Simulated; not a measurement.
## NaBi (P4/mmm): phonon-mediated transition temperature

Aim: the phonon-mediated transition temperature of NaBi (P4/mmm) at ambient pressure, over a range of μ*. The cell shown first is a relaxed one, from steps not shown here.

Method: DFT PBEsol, scalar-relativistic, plane waves, PseudoDojo norm-conserving pseudopotentials, in the first sound run; inputs show where later runs differ.

Experimental background.

For NaBi (NaBi impurity intergrown in melt-grown Na3Bi crystals), “Bulk crystal growth and electronic characterization of the 3D Dirac Semimetal Na3Bi” (2015, arxiv:1502.03547) gives, by low temperature resistivity: superconducting transition temperature (approximate resistive transition attributed to NaBi intergrowth) 2 K.

Most raw output is cut from this account.

**1. The cell after earlier relaxation steps**

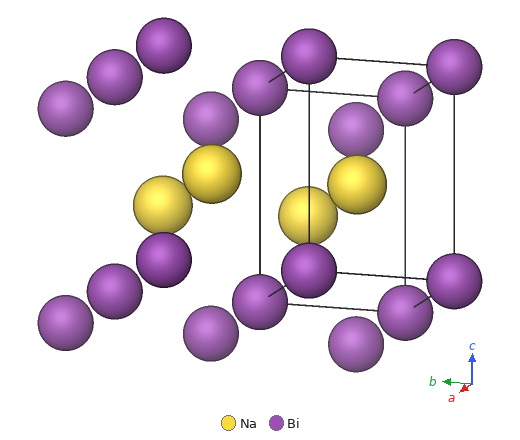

The cell as given, from a free direction (sodium yellow, bismuth purple). 2×2×1 cells are drawn. Some periodic images of atoms are drawn too.

**2. Resistivity: PseudoDojo files**

The run that gives the couplings also evaluates McMillan's and Allen and Dynes's formulas and, where asked, the Eliashberg equations, over a range of μ*.

Input file input.yaml:

```yaml
crystal:
  lattice:
    - [3.3802750217, 0.0, 0.0]
    - [0.0, 3.3802750217, 0.0]
    - [0.0, 0.0, 4.8406804209]
  atoms:
    - { symbol: Na, position: [0.5, 0.5, 0.5] }
    - { symbol: Bi, position: [0.0, 0.0, 0.0] }
kpoints:
  mp_grid: { grid: [6, 6, 4] }
hamiltonian:
  xc: pbesol
  pseudopotentials: { kind: nc, accuracy: standard }
scf:
  occupations: { method: methfessel_paxton, width: 0.2 }
output:
  eigenvalues: true
phonons:
  method: dfpt
  qmesh: [2, 2, 2]
  temperatures: { t_max: 1000, t_step: 50 }
  qpath:
    path:
      - [[0.0, 0.0, 0.0], [0.0, 0.5, 0.0], [0.5, 0.5, 0.0], [0.0, 0.0, 0.0], [0.0, 0.0, 0.5], [0.0, 0.5, 0.5], [0.5, 0.5, 0.5], [0.0, 0.0, 0.5]]
      - [[0.0, 0.5, 0.0], [0.0, 0.5, 0.5]]
      - [[0.5, 0.5, 0.0], [0.5, 0.5, 0.5]]
    npoints: 10
  electrical_resistivity:
    mesh: [12, 12, 8]
    temperatures: [20.0, 50.0, 80.0, 100.0, 150.0, 200.0, 273.0, 300.0, 400.0, 500.0, 600.0, 800.0]
  superconductivity: { mesh: [12, 12, 8], eliashberg_equations: false }
```

Started as:

```console
$ dft run input.yaml --threads 4 --pin off --max-ram 10240MiB --backend cpu --events-out ev --progress --plain --runs-dir out
```

Wall time 2.7 min (4 threads of Arm Neoverse V2, shared host); peak memory 1.9 GiB; 10 min of CPU time.

Numbers from this step:

| Property | Result |
| --- | --- |
| volume per atom | 27.66 Å³ |
| metallic on mesh | yes |
| gap on the k-mesh | 0 eV |
| zero point energy | 0.03365 eV/cell |
| share of imaginary modes in the plain interpolation between solved wavevectors | 0 |
| highest frequency, solved or plainly interpolated | 174.6 cm⁻¹ |
| Debye temperature (second moment) | 193 K |
| resistivity at 300 K | 31.8 μΩ cm, mean of the axes |
| coupling constant λ | 0.6875 |
| density of states at the Fermi level | 0.3465 states/eV a spin and cell |
| log mean phonon energy ħω_log | 5.647 meV |
| transport coupling constant λ_tr | 0.9881, 0.9881, 0.5809 (xx, yy, zz) |
| Drude plasma energy | 7.963, 7.963, 3.352 eV (xx, yy, zz) |
| resistivity times mean free path | 10.61, 10.61, 32.98 × 10⁻¹⁶ Ω m² (xx, yy, zz) |
| second-moment phonon energy ħω₂ | 6.626 meV |
| coupling λ by branch | 0.201, 0.182, 0.272, 0.00716, 0.0134, 0.0124 (branches by rank of frequency) |

Transition temperatures:

| μ* | McMillan Tc (K) | Allen–Dynes Tc (K) |
| --- | --- | --- |
| 0.08 | 2.56 | 2.66 |
| 0.1 | 2.18 | 2.26 |
| 0.12 | 1.83 | 1.89 |
| 0.13 | 1.66 | 1.71 |
| 0.14 | 1.5 | 1.54 |
| 0.16 | 1.2 | 1.23 |
| 0.2 | 0.696 | 0.713 |

**3. Coupling and resistivity: finite displacements**

Finite displacements in a supercell are the other road to force constants and couplings; here with the base functional.

This step: DFT PBEsol, scalar-relativistic, plane waves, PAW.

Edit input.yaml of step 2 so:

```diff
@@ -2,5 +2,5 @@
   lattice:
-    - [3.3802750217, 0.0, 0.0]
-    - [0.0, 3.3802750217, 0.0]
-    - [0.0, 0.0, 4.8406804209]
+    - [3.3814033219, 0.0, 0.0]
+    - [0.0, 3.3814033219, 0.0]
+    - [0.0, 0.0, 4.8413209225]
   atoms:
@@ -12,3 +12,2 @@
   xc: pbesol
-  pseudopotentials: { kind: nc, accuracy: standard }
 scf:
@@ -18,4 +17,4 @@
 phonons:
-  method: dfpt
-  qmesh: [2, 2, 2]
+  method: fd
+  supercell: [2, 2, 2]
   temperatures: { t_max: 1000, t_step: 50 }
```

Elapsed: 37 s, on 4 threads; peak memory 1.5 GiB; 2.3 min of CPU time.

This step gave:

```
volume per atom                                   : 27.68 Å³
zero point energy                                 : 0.03360 eV/cell
highest frequency, solved or plainly interpolated : 174.4 cm⁻¹
resistivity at 300 K                              : 32.16 μΩ cm, mean of the axes
coupling constant λ                               : 0.6975
density of states at the Fermi level              : 0.3453 states/eV a spin and cell
log mean phonon energy ħω_log                     : 5.615 meV
transport coupling constant λ_tr                  : 1.017, 1.017, 0.5831 (xx, yy, zz)
Drude plasma energy                               : 7.964, 7.964, 3.353 eV (xx, yy, zz)
resistivity times mean free path                  : 10.63, 10.63, 33.06 × 10⁻¹⁶ Ω m² (xx, yy, zz)
second-moment phonon energy ħω₂                   : 6.584 meV
coupling λ by branch                              : 0.203, 0.19, 0.271, 0.00716, 0.0134, 0.0124 (branches by rank of frequency)
```

Transition temperatures:

| μ* | McMillan Tc (K) | Allen–Dynes Tc (K) |
| --- | --- | --- |
| 0.08 | 2.63 | 2.73 |
| 0.1 | 2.25 | 2.33 |
| 0.12 | 1.89 | 1.95 |
| 0.13 | 1.72 | 1.77 |
| 0.14 | 1.56 | 1.6 |
| 0.16 | 1.25 | 1.29 |
| 0.2 | 0.74 | 0.759 |

**4. Electron–phonon run: spin–orbit coupling**

Spin–orbit coupling splits bands near the Fermi level of heavy elements; the run uses the base functional.

This step: DFT PBEsol, spin-orbit coupling, plane waves, PAW.

Edit input.yaml of step 3 so:

```diff
@@ -12,2 +12,3 @@
   xc: pbesol
+  pseudopotentials: { kind: paw_fr }
 scf:
@@ -16,5 +17,8 @@
   eigenvalues: true
+magnetization:
+  noncollinear: true
+  spin_orbit: true
 phonons:
-  method: fd
-  supercell: [2, 2, 2]
+  method: dfpt
+  qmesh: [2, 2, 2]
   temperatures: { t_max: 1000, t_step: 50 }
```

Wall time 2.9 min (4 threads); peak memory 0.88 GiB.

Numbers from this step:

* zero point energy: 0.03287 eV/cell
* highest frequency, solved or plainly interpolated: 171.2 cm⁻¹
* Debye temperature (second moment): 188 K
* resistivity at 300 K: 50.8 μΩ cm, mean of the axes
* coupling constant λ: 0.7545
* density of states at the Fermi level: 0.333 states/eV a spin and cell
* log mean phonon energy ħω_log: 5.503 meV
* transport coupling constant λ_tr: 1.039, 1.039, 0.5596 (xx, yy, zz)
* Drude plasma energy: 6.867, 6.867, 2.531 eV (xx, yy, zz)
* resistivity times mean free path: 11.96, 11.96, 51.69 × 10⁻¹⁶ Ω m² (xx, yy, zz)
* second-moment phonon energy ħω₂: 6.266 meV
* coupling λ by branch: 0.226, 0.216, 0.287, 0.00645, 0.0109, 0.00823 (branches by rank of frequency)

Transition temperatures:

| μ* | McMillan Tc (K) | Allen–Dynes Tc (K) |
| --- | --- | --- |
| 0.08 | 3.03 | 3.17 |
| 0.1 | 2.64 | 2.75 |
| 0.12 | 2.27 | 2.35 |
| 0.13 | 2.09 | 2.16 |
| 0.14 | 1.92 | 1.98 |
| 0.16 | 1.59 | 1.64 |
| 0.2 | 1.02 | 1.04 |

The Eliashberg function α²F has structure finer than the step of the table below, so its rows give means over 1 meV, whole bins alone (the curve runs from 0.083 to 21.1 meV). Peaks (meV: height): α²F 5.2: 0.918, 6.2: 0.889; α²F tr 5.2: 1.09, 6.2: 1.23.

Table of Eliashberg function α²F by phonon energy; means over each step:

| phonon energy (meV) | α²F | α²F tr |
| --- | --- | --- |
| 1 | 8.5e-4 | 3.5e-4 |
| 2 | 0.00814 | 0.00405 |
| 3 | 0.0285 | 0.0209 |
| 4 | 0.210 | 0.203 |
| 5 | 0.588 | 0.650 |
| 6 | 0.818 | 1.09 |
| 7 | 0.298 | 0.388 |
| 8 | 0.0262 | 0.0353 |
| 9 | 0 | 0 |
| 10 | 6.4e-5 | 5.0e-5 |
| 11 | 0.00300 | 0.00237 |
| 12 | 0.00839 | 0.00709 |
| 13 | 0.0121 | 0.00935 |
| 14 | 0.0129 | 0.0109 |
| 15 | 0.0135 | 0.0110 |
| 16 | 0.0149 | 0.0124 |
| 17 | 0.0381 | 0.0357 |
| 18 | 0.0469 | 0.0452 |
| 19 | 0.0275 | 0.0221 |
| 20 | 0.0250 | 0.0211 |

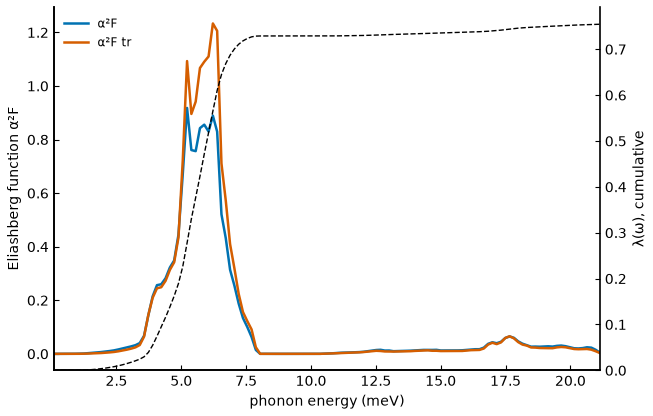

Eliashberg function α²F, plotted against phonon energy. The dashed line is the running λ.

Eliashberg function α²F against phonon energy; read off at these points:

| phonon energy (meV) | α²F | Na | Bi |
| --- | --- | --- | --- |
| 1.0 | 4.6e-4 | 5.3e-5 | 4.1e-4 |
| 2.0 | 0.00768 | 6.6e-4 | 0.00701 |
| 3.0 | 0.0263 | 0.00186 | 0.0244 |
| 4.0 | 0.241 | 0.00414 | 0.237 |
| 5.0 | 0.594 | 0.00999 | 0.584 |
| 5.2 | 0.885 | 0.0131 | 0.872 |
| 6.0 | 0.838 | 0.0148 | 0.823 |
| 6.2 | 0.883 | 0.0168 | 0.866 |
| 6.4 | 0.796 | 0.0242 | 0.772 |
| 7.0 | 0.271 | 0.0103 | 0.261 |
| 8.0 | 0.00357 | 2.4e-5 | 0.00352 |
| 9.0 | 0 | 0 | 0 |
| 10.0 | 0 | 0 | 0 |
| 11.0 | 0.00306 | 0.00306 | 1.0e-4 |
| 12.0 | 0.00747 | 0.00717 | 2.9e-4 |
| 13.0 | 0.0124 | 0.0118 | 6.0e-4 |
| 14.0 | 0.0128 | 0.0124 | 4.0e-4 |
| 15.0 | 0.0125 | 0.0121 | 3.0e-4 |
| 16.0 | 0.0147 | 0.0145 | 3.0e-4 |
| 17.0 | 0.0430 | 0.0423 | 7.0e-4 |
| 17.7 | 0.0635 | 0.0611 | 0.00243 |
| 18.0 | 0.0458 | 0.0435 | 0.00238 |
| 19.0 | 0.0274 | 0.0269 | 5.0e-4 |
| 20.0 | 0.0242 | 0.0239 | 2.9e-4 |
| 21.0 | 0.0134 | 0.0134 | 8.3e-5 |

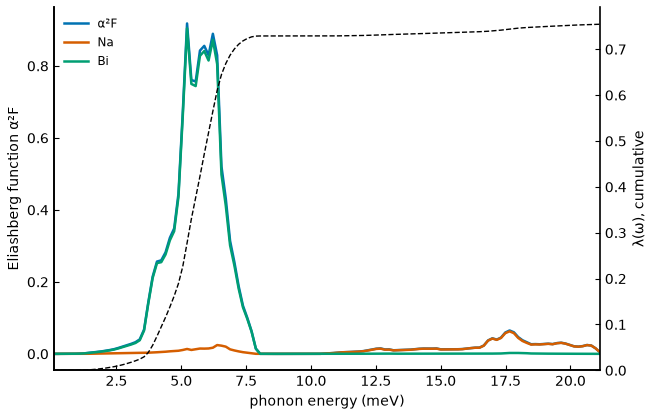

Eliashberg function α²F, plotted against phonon energy. The dashed line is the running λ.

**5. Outcome**

```yaml
meshes: q 2×2×2, k 6×6×4, scattering 12×12×8
coupling_constant_lambda: 0.754
log_mean_phonon_energy_omega_log: 5.50 meV
allen_dynes_tc_at_mu_star_0p1: 2.75 K
allen_dynes_tc_at_mu_star_0p13: 2.16 K
```

In words: In the last run (PBEsol, spin–orbit coupling, q 2×2×2, k 6×6×4, scattering 12×12×8), with λ = 0.75 and ħω_log = 5.50 meV, Tc at μ* = 0.13 is 2.1 K by McMillan's formula and 2.2 K by Allen and Dynes's. Allen and Dynes's formula meets the measured 2 K at μ* near 0.14. Raising μ* from 0.10 to 0.16 lowers the Allen–Dynes value from 2.8 to 1.6 K. By the run's own test λ is not converged in the fine mesh: it moves by 7 % between the two finest. The run's transport test calls it not converged in the mesh; ρ(300 K) moves by 4 % in the component that moves most. λ of these runs moves by 2 to 7 % between their two finest meshes, and Tc by more, so small gaps between the runs or to the measured value rank nothing. These meshes are coarse. Over the runs, λ takes the values 0.688, 0.698 and 0.754, in the order shown. μ* is a typed number, phonons are harmonic, and spin fluctuations are left out; at μ* = 0.13 McMillan's formula turns 1 % in λ into about 2.6 % in Tc.

Comparison with the measured values:

| quantity | measured | Allen–Dynes, PBEsol, q 2×2×2, fine 12×12×8, PseudoDojo files | Allen–Dynes, PBEsol, q 2×2×2, fine 12×12×8, displacements | Allen–Dynes, PBEsol SOC, q 2×2×2, fine 12×12×8 |
| --- | --- | --- | --- | --- |
| superconducting transition temperature (μ* = 0.13) (kelvin) | 2 | 1.71 (-14.5 %) | 1.77 (-11.5 %) | 2.16 (+8.0 %) |

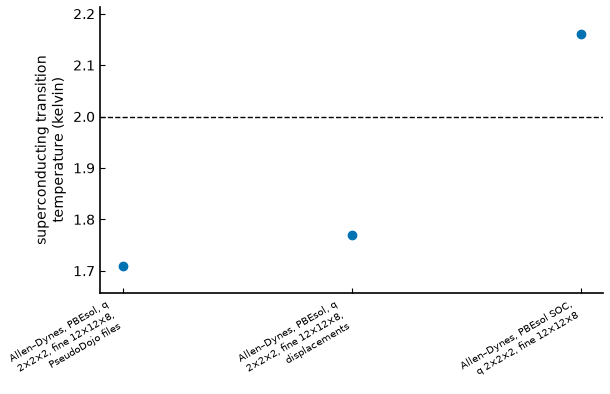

The superconducting transition temperature by level; the dashed line is the measured value.

Measured values from arxiv:1502.03547 (2015).

How well it matches: For the superconducting transition temperature, of the levels listed nearest comes Allen–Dynes, PBEsol SOC, q 2×2×2, fine 12×12×8 (+8.0 %, fair agreement) and farthest Allen–Dynes, PBEsol, q 2×2×2, fine 12×12×8, PseudoDojo files (-14.5 %, fair agreement). Limits of convergence are named above.

[Logs are printed without paths, hosts, clocks, repeated set-up lines and the standing remarks that a program may print on its own settings, such as how far it seeks lower states.]

[Hosts, paths, dates, database ids (printed as entryN), source tags and the programs' standing remarks are cut or masked in the printed files.]
